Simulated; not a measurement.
**Run report: CuW18Se36, single-point calculation (part 1 of 2)**

System: CuW18Se36 (defect cell, 55 atoms in the cell).
Method: DFT PBE, scalar-relativistic, plane waves, PAW, spin-polarised.

The structure derives from an entry of the Crystallography Open Database. Figures and captions count atoms from 1; the log counts them from 0 in places.

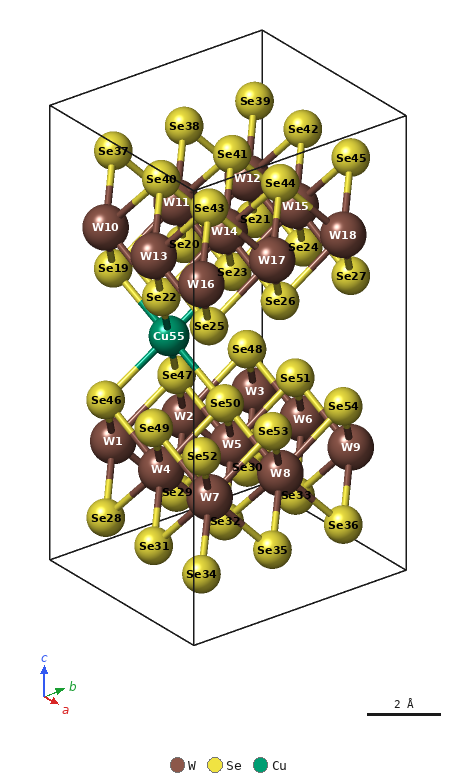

Fig. 1: The structure as given in the input (ball-and-stick view of the cell of the calculation, seen slightly off an axis; atoms are numbered from 1 in the order of the input). An atom can appear more than once, as a periodic image.

### Input
```yaml
crystal:
  lattice:
    - [9.87, 0.0, 0.0]
    - [-4.935, 8.547671, 0.0]
    - [0.0, 0.0, 12.97]
  atoms:
    - { symbol: W, position: [0.1105771869, 0.2233998118, 0.2455701693] }
    - { symbol: W, position: [0.110260856, 0.5577823917, 0.2452186669] }
    - { symbol: W, position: [0.1104535262, 0.8891163308, 0.2452303317] }
    - { symbol: W, position: [0.4446177615, 0.2234240618, 0.2455520354] }
    - { symbol: W, position: [0.4447070068, 0.5575902463, 0.2455386076] }
    - { symbol: W, position: [0.4432616183, 0.8897483277, 0.2468632183] }
    - { symbol: W, position: [0.7783180695, 0.2248296294, 0.2468410538] }
    - { symbol: W, position: [0.7791878293, 0.5577156355, 0.2452048304] }
    - { symbol: W, position: [0.7782885502, 0.8897714139, 0.2468627162] }
    - { symbol: W, position: [0.2218726258, 0.112028173, 0.754629789] }
    - { symbol: W, position: [0.2217892717, 0.4461053063, 0.7546362444] }
    - { symbol: W, position: [0.2232316, 0.7797179149, 0.7533197327] }
    - { symbol: W, position: [0.5560483471, 0.1118770158, 0.754954242] }
    - { symbol: W, position: [0.555935853, 0.4460638529, 0.7546244573] }
    - { symbol: W, position: [0.556242829, 0.7807554017, 0.7549609527] }
    - { symbol: W, position: [0.8873345864, 0.1117835905, 0.7549737445] }
    - { symbol: W, position: [0.8882132262, 0.4447269435, 0.7533263858] }
    - { symbol: W, position: [0.8881889432, 0.7797429591, 0.7533389194] }
    - { symbol: Se, position: [0.1104227108, 0.2233588358, 0.6251962884] }
    - { symbol: Se, position: [0.1110573091, 0.5569005158, 0.6238121152] }
    - { symbol: Se, position: [0.1110399035, 0.8904187052, 0.6238426137] }
    - { symbol: Se, position: [0.4445617594, 0.2233762025, 0.625121314] }
    - { symbol: Se, position: [0.444649375, 0.5576595538, 0.6252639354] }
    - { symbol: Se, position: [0.445455303, 0.8909249474, 0.6239554822] }
    - { symbol: Se, position: [0.7770708183, 0.2225123729, 0.623979627] }
    - { symbol: Se, position: [0.7775227139, 0.5569162091, 0.6238386166] }
    - { symbol: Se, position: [0.77715158, 0.8908773621, 0.6239392263] }
    - { symbol: Se, position: [0.2221342366, 0.1125094488, 0.1161004578] }
    - { symbol: Se, position: [0.2220784601, 0.4460185219, 0.116204485] }
    - { symbol: Se, position: [0.2221899241, 0.7793310391, 0.1160770607] }
    - { symbol: Se, position: [0.5560196158, 0.1119890187, 0.1171138827] }
    - { symbol: Se, position: [0.5556522348, 0.4459883393, 0.1161508538] }
    - { symbol: Se, position: [0.556046133, 0.780298592, 0.117090777] }
    - { symbol: Se, position: [0.8877679759, 0.1119991861, 0.1171093128] }
    - { symbol: Se, position: [0.8887766328, 0.4458390973, 0.1160074055] }
    - { symbol: Se, position: [0.888889295, 0.779299381, 0.1160819887] }
    - { symbol: Se, position: [0.1108553286, 0.2235781769, 0.884028982] }
    - { symbol: Se, position: [0.1104569617, 0.557491437, 0.8830952357] }
    - { symbol: Se, position: [0.11047446, 0.8892079556, 0.8830699475] }
    - { symbol: Se, position: [0.4443648709, 0.2235983024, 0.8840813379] }
    - { symbol: Se, position: [0.444423426, 0.5571753113, 0.8839779603] }
    - { symbol: Se, position: [0.4443033759, 0.8903651957, 0.8841068997] }
    - { symbol: Se, position: [0.7776220791, 0.2236372017, 0.8841035097] }
    - { symbol: Se, position: [0.7787422806, 0.5574757316, 0.8830862064] }
    - { symbol: Se, position: [0.777736875, 0.890316903, 0.8841638302] }
    - { symbol: Se, position: [0.2219325942, 0.1120701042, 0.3750709858] }
    - { symbol: Se, position: [0.221859624, 0.4462864785, 0.3749210736] }
    - { symbol: Se, position: [0.2210370117, 0.7787310233, 0.3762215129] }
    - { symbol: Se, position: [0.5554595805, 0.1126458984, 0.3763304582] }
    - { symbol: Se, position: [0.5560954485, 0.4462141959, 0.3749580689] }
    - { symbol: Se, position: [0.5554364381, 0.7790997893, 0.3763683869] }
    - { symbol: Se, position: [0.8889741798, 0.1126603503, 0.3763445971] }
    - { symbol: Se, position: [0.8893468405, 0.4469846217, 0.3762403119] }
    - { symbol: Se, position: [0.8894316146, 0.7787001456, 0.3762049217] }
    - { symbol: Cu, position: [0.3332851655, 0.3354477273, 0.500079007] }
magnetization:
  spin_polarized: true
basis:
  ecutwfc: 420
  fft_grid_basis: typed
kpoints:
  mp_grid: { grid: [3, 3, 1] }
hamiltonian:
  xc: pbe
  pseudopotentials: { kind: paw }
scf:
  occupations: { method: gaussian, width: 0.05 }
  n_extra_bands: 20
output:
  forces: true
  stress: false
  eigenvalues: true
  bader: false
  write_density: false
  volumetric_format: npy
  populations: true
  band_densities:
    - { e_range: [-0.25, 0.25] }
    - { e_range: [-1.2, 0.0] }
    - { e_range: [0.0, 1.2] }
  dos:
    e_range: [-30, 8]
    de: 0.02
    method: { smearing: { sigma: 0.03, scheme: gaussian } }
    projected: { site_lists: { Cu: [Cu], Se: [Se], W: [W] } }
checkpoint:
  read: start.run
  write: ck
  compress: false
  write_wavefunctions: false
  write_every: 100000
```

Command:
```bash
dft run input.yaml --threads 8 --pin off --max-ram 16384MiB --backend cpu --events-out ev --progress --plain --runs-dir out
```

### Output
```
Warning: checkpoint.read: spin seed differs: saved b1ee1fd3fa0b…, current 3837859d049a…; the loaded state replaces the seed-built initial guess (but the starting_ns of a DFT+U solve that opens without the state's occupation matrices), so the run may converge into the producing seed's basin, or, where the symmetry group that follows from this deck's starting moments and starting_ns does not hold the saved magnetisation, lose that magnetisation at its first build. Where atoms have moved since the state was saved, this difference can also decide whether moments are moved with them. A self-consistent run of this deck without the state starts from its starting moments and, under a DFT+U term, its starting_ns
scf.n_extra_bands = 20 over 424 filled bands (N_el = 847.0): the run solves 444 bands
Engine: dft, aarch64-unknown-linux-gnu
Pseudopotentials: kind: paw
Pseudopotential: W, paw, valence charge 14, recommended cutoff 420 eV (normal), W.paw
Pseudopotential: Se, paw, valence charge 16, recommended cutoff 420 eV (normal), Se.paw
Pseudopotential: Cu, paw, valence charge 19, recommended cutoff 420 eV (normal), Cu.paw
Functional definition: PBE
  parameter kappa = 0.804
  parameter beta = 0.06672455060314922
  exchange = pbe_x(kappa = kappa, mu = beta*pi^2/3)
  correlation = pbe_c(beta = beta)
Crystal: 55 atoms, lattice volume = 1094.221 Å³
Basis set: ecut = 420 eV, 21415 PW (Γ), exchange–correlation on 144×144×180 points (8 copies of the dense FFT grid, shifted against one another)
Bands: 444, of which v1, the nominal top of the filled ones, is band 424 counted from 1 (423 counted from 0)
Symmetry: 1 space group operations
Space group: P1 (ITA 1), of the structure as read, at distance tolerance 1.0e-4 Å
k-points: 5 of 9 (time reversal used)
Non-local potential: W, projectors of the file, l = 0: 3, l = 1: 2, l = 2: 2, l = 3: 1
Non-local potential: Se, projectors of the file, l = 0: 2, l = 1: 2, l = 2: 3, l = 3: 1
Non-local potential: Cu, projectors of the file, l = 0: 3, l = 1: 2, l = 2: 3, l = 3: 1
PAW form: soft (Blöchl's): semilocal exchange-correlation on the pseudo side does not see the compensation charge
PAW one-centre angular grid: W, 590 points (default); XC on 64 Gauss nodes
PAW one-centre angular grid: Se, 590 points (default); XC on 64 Gauss nodes
PAW one-centre angular grid: Cu, 590 points (default); XC on 64 Gauss nodes
Initial density: read from a saved state, or passed on in memory by an earlier SCF of this step, an earlier step, the calling program or the single point that the run made first
Stability of the state it starts from, as read at its close in the collinear treatment: not read negative (Ritz values of 1 − χ₀K, real part plus size of imaginary part, from 0.83 to 0.95, by its mixing steps under no symmetry); its run was given moments
Initial wavefunctions: pseudopotential atomic-orbital guess
Functional: x = pbe(κ = 0.804, μ = 0.2195149727645171), c = pbe(β = 0.06672455060314922)
iter 1 solved again at ethr=3.61e-8 eV; its pass at ethr=3.10e-3 eV (dr2=3.06e-4 eV) is discarded
SCF iter   1: F=—  HF=-390465.453555 eV  |F-HF|=—  |Δ(HF+E_count)|=         —  Δρ=4.16e-7 (↑3.15e-7 ↓4.16e-7)  dr2=3.86e-9  dr2_m=4.98e-10  M=0.000 μB ∫|m|=0.000 μB  β_m=0.30  ethr=3.61e-8  ⟨swp⟩=4.0  Hψ=31862  notcnv=0
eigensolver tolerance schedule: the retry pair's looser diagonalisation over-reported the residual by 79207.17 of it (diagonalisation noise at 11.80 of the residual, at the tolerance the schedule requests for it); recorded, not acted on — ethr = c·dr2/N_el stays at c = 1.0e-1
preconditioner: auto → Resta (q_TF=auto, 2.614 Å⁻¹)  ε∞=8.9  [insulator: Δε(μ)=0.262 eV  Ē_g=7.325 eV  σ=0.050 eV  W_gap=0.55  n_scr=316 (ndim 8)  ℏωp=20.5 eV  f_vac=0.043  D(μ)=19.80/eV (n_scr^D=108)  ε∞_Penn≈8.9]
spin=Collinear: Resta preconditioning applied to the charge; magnetization (m = ρ↑ − ρ↓) channel mixes plain (no charge-response kernel on spin).
SCF iter   2: F=—  HF=-390465.452783 eV  |F-HF|=—  |Δ(HF+E_count)|=   7.72e-4  Δρ=2.85e-7 (↑2.38e-7 ↓2.85e-7)  dr2=1.37e-9  dr2_m=4.10e-10  M=0.000 μB ∫|m|=0.000 μB  β_m=0.47  ethr=1.00e-12  ⟨swp⟩=6.0  Hψ=18960  notcnv=0
SCF iter   3: F=-390465.452783 eV  HF=-390465.452783 eV  |F-HF|=8.15e-10  |Δ(HF+E_count)|=   1.40e-9  Δρ=2.50e-7 (↑1.87e-7 ↓2.50e-7)  dr2=8.75e-10  dr2_m=2.75e-10  M=0.000 μB ∫|m|=0.000 μB  ethr=1.00e-12  ⟨swp⟩=1.0  Hψ=9281  notcnv=0
SCF 1 converged in 3 iterations: F = -390465.452783 eV  dr2 = 8.75e-10
  greatest PAW one-centre occupation: 1.000 electrons in one spin orbital (limit 2), on the Cu atom at site 54 (counted from 0), in its partial waves of l = 0
NSCF: frozen V_eff on 5 k-points
SCF converged after 3 iterations
Magnetization: 0.0002 μB (423.5001 up, 423.4999 down)
Absolute magnetization: 0.0003 μB (∫|ρ↑−ρ↓|, with the PAW one-centre terms)
Spin contamination: 0.0000 ħ² per cell (⟨S²⟩ above its minimum at these occupations)
Per-site moments (μB) at R_I (Å): [(4.7464317828200874e-6, 1.0438070199426084), (1.5402638915936155e-5, 1.0428859311768217), (1.541691824413223e-5, 1.0428530388301458), (4.736366153662246e-6, 1.0438005266009394), (4.749242035098017e-6, 1.0434934954538064), (8.202881384020425e-7, 1.0454289540682986), (8.209011293517525e-7, 1.0453900849173356), (1.540388295972412e-5, 1.0428636391894424), (8.0191564527713e-7, 1.045344758265796), (4.731942489824489e-6, 1.043763335039897), (4.7517195439770254e-6, 1.04355959508815), (8.125466612058249e-7, 1.0454476615555572), (1.541968734387754e-5, 1.0428250260524898), (4.750654973115235e-6, 1.0438027784582165), (1.5408985553157848e-5, 1.0429030734061977), (1.540773351188845e-5, 1.042841031319861), (8.02533097937018e-7, 1.0453615266325174), (8.225855068252861e-7, 1.045435928502456), (1.248583277500105e-6, 1.0322627237192759), (7.927606485877748e-7, 1.0475292524551612), (7.979522639576245e-7, 1.0475777747022628), (1.2318219004182814e-6, 1.0333049201435767), (1.2467917035274774e-6, 1.0307496821114301), (1.9083213151233687e-7, 1.0454476615555572), (1.9294873267914008e-7, 1.0453615266325174), (7.953326970687103e-7, 1.047527875092568), (1.898269083477411e-7, 1.045435928502456), (1.1164969581410979e-7, 1.046413185381658), (1.0924496264462207e-7, 1.046411786993238), (-5.291315587225284e-7, 1.0428530388301458), (6.294275935655632e-7, 1.0438005266009394), (1.1024940082600729e-7, 1.0463866010084668), (6.19135734375188e-7, 1.0434934954538064), (6.280867750552964e-7, 1.0438070199426084), (-5.293686164208429e-7, 1.0428636391894424), (-5.309226472569755e-7, 1.0429109796424836), (1.1060362912810126e-7, 1.0463513668266498), (6.210205528003762e-7, 1.04355959508815), (6.305316318091632e-7, 1.043763335039897), (1.1135720088769858e-7, 1.0464157228633875), (1.0872641872308589e-7, 1.0464534414810598), (-5.296597949530944e-7, 1.0428250260524898), (-5.306616038032765e-7, 1.0428886037968998), (6.268946923353996e-7, 1.0438027784582165), (-5.301533694930931e-7, 1.042841031319861), (1.2305610988704348e-6, 1.0332651181028567), (1.2461071157884857e-6, 1.0307966215966666), (1.917644464230378e-7, 1.0454289540682986), (7.972785108255005e-7, 1.047573324186493), (1.248008770764474e-6, 1.0321351899087767), (7.918140439138621e-7, 1.0475363013687375), (7.948194620579836e-7, 1.0475358426472945), (1.8958700718779145e-7, 1.0453900849173356), (1.927087089454859e-7, 1.045344758265796), (1.2268412945351599e-5, 1.0307496821114301)]
Free energy (F): -390465.452783 eV
Harris-Foulkes:  -390465.452783 eV  (|F-HF|=8.15e-10)
Internal energy: -390465.428029 eV  (E = F + TS)
E sigma→0 (E₀):  -390465.440406 eV
Entropy (-TS):   -0.024755 eV (-0.450 meV/atom)
Fermi energy:    13.972015 eV
--- Per-component energies (eV) ---
  E_band       = -15368.590246
  E_kinetic    = 12719.705551
  E_local      = -106600.648690  (includes V_loc(G=0)·N_el)
  E_nonlocal   = -21015.121203
  E_hartree    = 51180.469338
  E_xc         = -8668.388934
  E_vxc        = -7979.870504  (∫ρ·V_xc dr)
  E_paw        = -224613.264868  (= ΣΔE_a)
  E_vpaw       = 5146.425440  (= ΣTr[D̂ρ^β])
  E_aug_tail   = -0.022247  (compensation charges beyond the density's cutoff)
  E_ewald      = -93468.156976
  E_smearing   = -0.024755  (= −TS)
  E_closure    = -0.000000  (closes the sum)
  Σ components = -390465.452783   (vs F -390465.452783, Δ=0.00e0)
--- Forces (eV/Å), atoms counted from 1 ---
  atom   1  W     -0.00569364     0.00083359    -0.00224763
  atom   2  W      0.00292347    -0.00251437    -0.00293719
  atom   3  W     -0.00210664    -0.00870696     0.00075578
  atom   4  W      0.00158182    -0.00151565     0.00098167
  atom   5  W     -0.00305941     0.00087657     0.00249885
  atom   6  W     -0.00021227     0.00252911    -0.00069392
  atom   7  W     -0.00188234    -0.00020048    -0.00096907
  atom   8  W     -0.00416721     0.00024873     0.00127625
  atom   9  W     -0.00417603     0.00159418    -0.00034993
  atom  10  W     -0.00049798    -0.00008492    -0.00236191
  atom  11  W      0.00056255     0.00480822    -0.00205549
  atom  12  W     -0.00170368     0.00253199     0.00021662
  atom  13  W      0.00732372    -0.00013566    -0.00120692
  atom  14  W      0.00173430     0.00482678     0.00073935
  atom  15  W     -0.00075346    -0.00350354     0.00307056
  atom  16  W      0.00215236     0.00273604    -0.00344797
  atom  17  W      0.00074203     0.00307667    -0.00000446
  atom  18  W     -0.00010158     0.00207240     0.00058700
  atom  19  Se     0.00181455    -0.00145116    -0.00424987
  atom  20  Se    -0.00063010    -0.00136709     0.00126391
  atom  21  Se     0.00123251     0.00051367     0.00161082
  atom  22  Se    -0.00452541     0.00214832    -0.00321614
  atom  23  Se     0.00162509    -0.00364850    -0.00518702
  atom  24  Se    -0.00091023    -0.00102002     0.00076984
  atom  25  Se    -0.00040526    -0.00023758     0.00039832
  atom  26  Se     0.00069425    -0.00237370     0.00038136
  atom  27  Se    -0.00048146     0.00080789     0.00218503
  atom  28  Se     0.00054424     0.00035072     0.00677029
  atom  29  Se     0.00019755    -0.00104737     0.00054505
  atom  30  Se     0.00257935    -0.00129485    -0.00082002
  atom  31  Se    -0.00068426     0.00270772     0.00115282
  atom  32  Se     0.00126922    -0.00028421     0.00313543
  atom  33  Se    -0.00002979     0.00225275    -0.00023446
  atom  34  Se     0.00127840     0.00306640     0.00119680
  atom  35  Se     0.00199865     0.00113737     0.00364574
  atom  36  Se    -0.00142441    -0.00005064    -0.00014204
  atom  37  Se     0.00001012    -0.00162637    -0.00285137
  atom  38  Se    -0.00113865     0.00052330    -0.00067067
  atom  39  Se    -0.00123396     0.00127223    -0.00102129
  atom  40  Se    -0.00043257    -0.00035723    -0.00700347
  atom  41  Se     0.00024154    -0.00065292    -0.00074589
  atom  42  Se     0.00028773    -0.00320456     0.00072572
  atom  43  Se    -0.00033993     0.00191368    -0.00038014
  atom  44  Se    -0.00343841     0.00039110    -0.00184938
  atom  45  Se    -0.00187618    -0.00205640    -0.00306652
  atom  46  Se     0.00087805     0.00649545     0.00355648
  atom  47  Se     0.00222532    -0.00323209     0.00569073
  atom  48  Se     0.00119828     0.00099497    -0.00002047
  atom  49  Se    -0.00127016    -0.00064591    -0.00060716
  atom  50  Se    -0.00025121    -0.00230955     0.00704121
  atom  51  Se     0.00134566     0.00051418    -0.00063027
  atom  52  Se     0.00184555    -0.00180899    -0.00007538
  atom  53  Se     0.00037550     0.00151704    -0.00144802
  atom  54  Se     0.00041757     0.00038185    -0.00013274
```
